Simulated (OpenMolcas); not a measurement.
## Multiconfigurational calculation for Pa⁴⁺

System: Pa⁴⁺, among 2 point charges of −1.5 e at 2.2 Å, linear (D∞h), whose field is part of the energies.
Method: state-averaged CASSCF, active space 1 electron in the shell 5f, basis ANO-RCC-VDZP, DKH2 scalar Hamiltonian, spin-orbit coupling by RASSI with atomic mean-field integrals (OpenMolcas).

**Key numbers**

```
                                 quantity                                                                  value
                                  outcome                                                              converged
      energy of the lowest spin-free term                                                   −27178.35185 hartree
    energy of the lowest spin-orbit level                                                   −27178.36660 hartree
largest spread among components of a term                                                               0.0 cm⁻¹
                                 hardware  1 thread of Arm Neoverse V2, 128 GiB of memory available, shared host
                                wall time                                                                  2.1 s
```

**Remarks**

Limits: point charges have no covalency.

**Input file**
```
&GATEWAY
Coord
1

Pa 0.0 0.0 0.0
Basis=ANO-RCC-VDZP
Group=XYZ
NoMove
AngMom=0.0 0.0 0.0
AMFI
XField
1 Angstrom 0
0.000000 0.000000 2.200000 -1.500000
&SEWARD
&RASSCF
FileOrb=start.orb
Symmetry=2
Spin=2
nActEl=1 0 0
Inactive=21 22
Ras2=0 7
CIRoot=7 7 1
SDav=7
CIMx=300
Iter=120 100
PrWF=0.3
OrbListing=Nothing
MaxOrb=0
>>> COPY $Project.JobIph JOB001
&RASSI
NrOfJobIphs=1 7
1 2 3 4 5 6 7
IphNames
JOB001
EJob
SpinOrbit
DIPRint=1.0
SOCoupling=1000.0
Subsets=2
Property=9
'ANGMOM' 1 'ANGMOM' 2 'ANGMOM' 3 'MLTPL  1' 1 'MLTPL  1' 2 'MLTPL  1' 3
'AMFI' 1 'AMFI' 2 'AMFI' 3
SOProperty=3
'ANGMOM' 1 'ANGMOM' 2 'ANGMOM' 3
```

The file start.orb holds starting orbitals from an earlier step. A driver script formed the levels outside the program, from RASSI's spin-orbit matrix and the active-space energies, averaged over the components of each term or state.

Run as:
```bash
OMP_NUM_THREADS=1 MOLCAS_MEM=2252 MOLCAS_PROJECT=a pymolcas a.inp > a.log  # once for each step of the input, in one work folder
```

**Output (extracts)**
```
--- SEWARD ---
Basis set label: PA.ANO-RCC...8S7P5D3F1G.

      Electronic valence basis set:
      ------------------
      Associated Effective Charge  91.000000 au
      Associated Actual Charge     91.000000 au
      Nuclear Model: Point charge

      Shell  nPrim  nBasis  Cartesian Spherical Contaminant
         s      27       8        X
         p      24       7        X
         d      18       5                 X
         f      14       3                 X
         g       6       1                 X
                  Relativistic Douglas-Kroll-Hess integrals:
                    - DKH order of Hamiltonian: 2
                    - DKH order of Properties : 0
                  Atomic mean-field integrals
--- RASSCF ---
Wave function specifications:
      -----------------------------

      Number of closed shell electrons          86
      Number of electrons in active shells       1
      Max number of holes in RAS1 space          0
      Max nr of electrons in RAS3 space          0
      Number of inactive orbitals               43
      Number of active orbitals                  7
      Number of secondary orbitals              34
      Spin quantum number                      0.5
      State symmetry                             2
Orbital specifications:
      -----------------------

      Symmetry species                           1   2
                                                ag  au
      Frozen orbitals                            0   0
      Inactive orbitals                         21  22
      Active orbitals                            0   7
      RAS1 orbitals                              0   0
      RAS2 orbitals                              0   7
      RAS3 orbitals                              0   0
      Secondary orbitals                        21  13
      Deleted orbitals                           0   0
      Number of basis functions                 42  42
      Number of CSFs                             7
      Number of root(s) required                 7
      Iter CI   SX   CI       RASSCF       Energy    max ROT     max BLB   max BLB  Level Ln srch  Step   QN
          iter iter root      energy       change     param      element    value   shift minimum  type update
 Nr of preliminary CI iterations:   1
      Total energies have been shifted. Add               -27000.00 au
        1   1    8    0  -178.22267078    0.00E+00  -1.63E-01*  22  32 2  2.72E-01*  0.24   0.00    SX    NO
        2   1    7    0  -178.32729808   -1.05E-01*  2.26E-02   17  30 1  5.47E-02*  0.36   0.00    SX    NO
        3   1    7    0  -178.33215242   -4.85E-03*  4.31E-03   22  32 2  1.80E-02*  0.35   0.00    SX    NO
        4   1    6    0  -178.33248869   -3.36E-04* -1.75E-03   22  26 2  5.22E-03*  0.35   0.00    SX    NO
        5   1    6    0  -178.33252125   -3.26E-05* -1.30E-03   22  26 2  2.45E-03*  0.35   1.38    QN   YES
        6   1    5    0  -178.33252669   -5.44E-06* -1.87E-04   22  26 2  4.19E-04*  0.35   1.04    QN   YES
        7   1    4    0  -178.33252687   -1.83E-07* -1.05E-04   22  26 2  1.40E-04*  0.35   1.56    LS   YES
        8   1    5    0  -178.33252690   -2.72E-08*  2.82E-05   20  27 2 -6.11E-05   0.35   1.00    QN   YES
        9   1    4    0  -178.33252690   -7.40E-09  -1.06E-05   20  27 2 -2.30E-05   0.35   1.22    QN   YES
      Convergence after  9 iterations
       10   1    4    0  -178.33252690   -7.02E-10  -1.06E-05   21  25 2 -5.65E-06   0.35   1.22    QN   YES
      Natural orbitals and occupation numbers for root  1
      sym 2:   1.000000   0.000000   0.000000   0.000000   0.000000   0.000000  -0.000000
      Natural orbitals and occupation numbers for root  2
      sym 2:  -0.000000  -0.000000   0.000000   0.000000  -0.000000  -0.000000   1.000000
      Natural orbitals and occupation numbers for root  3
      sym 2:   0.000000   0.000000  -0.000000   0.000000  -0.000000   1.000000   0.000000
::    RASSCF root number  1 Total energy: -27178.35185438
::    RASSCF root number  2 Total energy: -27178.35185438
::    RASSCF root number  3 Total energy: -27178.33654471
::    RASSCF root number  4 Total energy: -27178.33654471
::    RASSCF root number  5 Total energy: -27178.32035215
::    RASSCF root number  6 Total energy: -27178.32035215
::    RASSCF root number  7 Total energy: -27178.31018584
--- RASSI ---
SPIN-FREE ENERGIES:
  (Shifted by EMIN (a.u.) =     -27178.3518543797)

 SF State       Relative EMIN(au)   Rel lowest level(eV)    D:o, cm**(-1)      L_eff

     1             0.0000000000        0.0000000000              0.0000         3.0
     2             0.0000000000        0.0000000000              0.0000         3.0
     3             0.0153096689        0.4165973142           3360.0839         3.0
     4             0.0153096689        0.4165973142           3360.0839         3.0
     5             0.0315022254        0.8572192230           6913.9393         3.0
     6             0.0315022254        0.8572192230           6913.9393         3.0
     7             0.0416685349        1.1338585988           9145.1863         3.0
     Dipole printing threshold changed to   1.00000000E+00
Eigenvalues of complex Hamiltonian:
   -----------------------------------
  (Shifted by EMIN (a.u.) =     -27178.3518543797)

 SO State       Relative EMIN(au)   Rel lowest level(eV)    D:o, cm**(-1)     J-value

     1            -0.0147407253        0.0000000000              0.0000         1.2
     2            -0.0147407253        0.0000000000              0.0000         1.2
     3             0.0019298419        0.4536292437           3658.7666         2.1
     4             0.0019298419        0.4536292437           3658.7666         2.1
     5             0.0121278429        0.7311309882           5896.9691         1.4
     6             0.0121278429        0.7311309882           5896.9691         1.4
     7             0.0175111115        0.8776171873           7078.4600         2.5
     8             0.0175111115        0.8776171873           7078.4600         2.5
     9             0.0261746275        1.1133634688           8979.8820         2.6
    10             0.0261746275        1.1133634688           8979.8820         2.6
    11             0.0410213790        1.5173641578          12238.3673         3.2
    12             0.0410213790        1.5173641578          12238.3673         3.2
    13             0.0512682460        1.7961956139          14487.2946         3.4
    14             0.0512682460        1.7961956139          14487.2946         3.4
Weights of the five most important spin-orbit-free states for each spin-orbit state.

 SO State  Total energy (au)           Spin-free states, spin, and weights
 -------------------------------------------------------------------------------------------------------
    1        -0.014741       2 0.5  0.4681    1 0.5  0.4681    3 0.5  0.0319    4 0.5  0.0319    6 0.5  0.0000
    2        -0.014741       2 0.5  0.4681    1 0.5  0.4681    3 0.5  0.0319    4 0.5  0.0319    6 0.5  0.0000
    3         0.001930       4 0.5  0.4344    3 0.5  0.4344    5 0.5  0.0656    6 0.5  0.0656    2 0.5  0.0000
    4         0.001930       4 0.5  0.4344    3 0.5  0.4344    5 0.5  0.0656    6 0.5  0.0656    2 0.5  0.0000
    5         0.012128       2 0.5  0.5000    1 0.5  0.5000    5 0.5  0.0000    6 0.5  0.0000    7 0.5  0.0000
    6         0.012128       2 0.5  0.5000    1 0.5  0.5000    5 0.5  0.0000    6 0.5  0.0000    7 0.5  0.0000
    7         0.017511       6 0.5  0.3578    5 0.5  0.3578    7 0.5  0.2844    2 0.5  0.0000    1 0.5  0.0000
    8         0.017511       6 0.5  0.3578    5 0.5  0.3578    7 0.5  0.2844    2 0.5  0.0000    1 0.5  0.0000
    9         0.026175       3 0.5  0.4681    4 0.5  0.4681    1 0.5  0.0319    2 0.5  0.0319    6 0.5  0.0000
   10         0.026175       3 0.5  0.4681    4 0.5  0.4681    2 0.5  0.0319    1 0.5  0.0319    6 0.5  0.0000
   11         0.041021       5 0.5  0.4344    6 0.5  0.4344    4 0.5  0.0656    3 0.5  0.0656    7 0.5  0.0000
   12         0.041021       5 0.5  0.4344    6 0.5  0.4344    4 0.5  0.0656    3 0.5  0.0656    7 0.5  0.0000
```

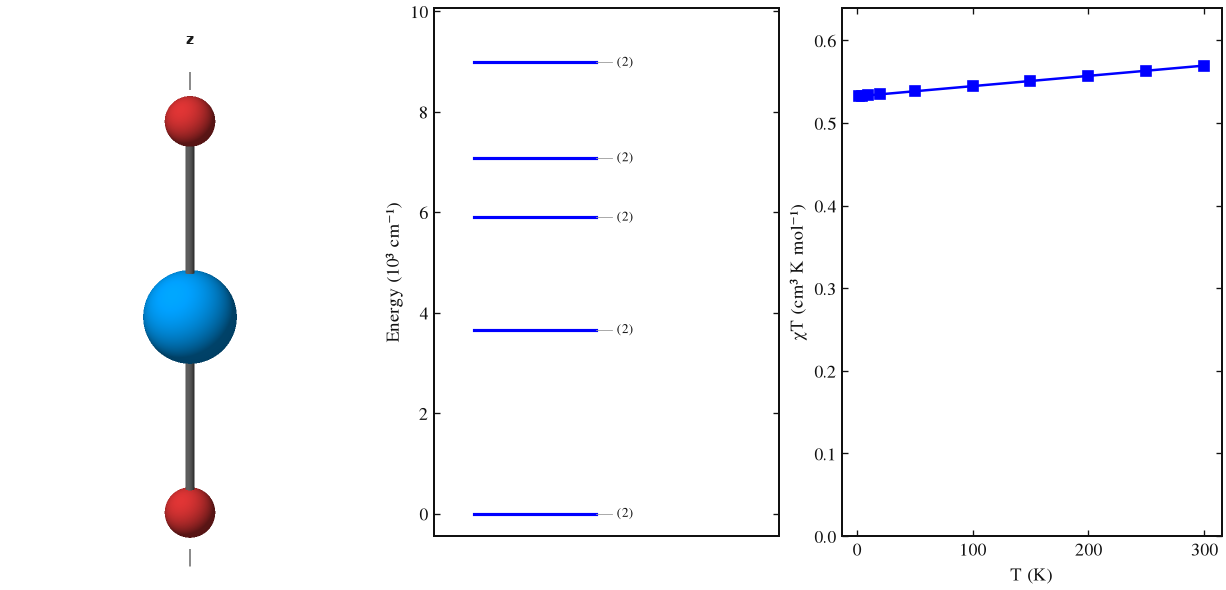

Fig. 1: Pa⁴⁺ (5f) among 2 point charges of −1.5 e at 2.2 Å, arranged as: linear (D∞h), with its levels and susceptibility. Labels give the representation in O, Td, D4 or D3 as the site allows (double group for half-integer spin) where it could be assigned and, in brackets, the degeneracy; spin-free states, where drawn, share the zero of the spin-orbit levels. Powder susceptibility by Van Vleck's formula. The ground level is a Kramers doublet, 100 % from states of spin multiplicity 2, effective J = 2.52, with |mJ| = 5/2 the largest share (100 %). Its principal g values are 0.00, 0.00 and 4.13, easy-axis. The next level lies at 3,660 cm⁻¹. χT is 0.532 cm³ K mol⁻¹ at 2 K and 0.569 at 300 K, an effective moment of 2.13 μB.
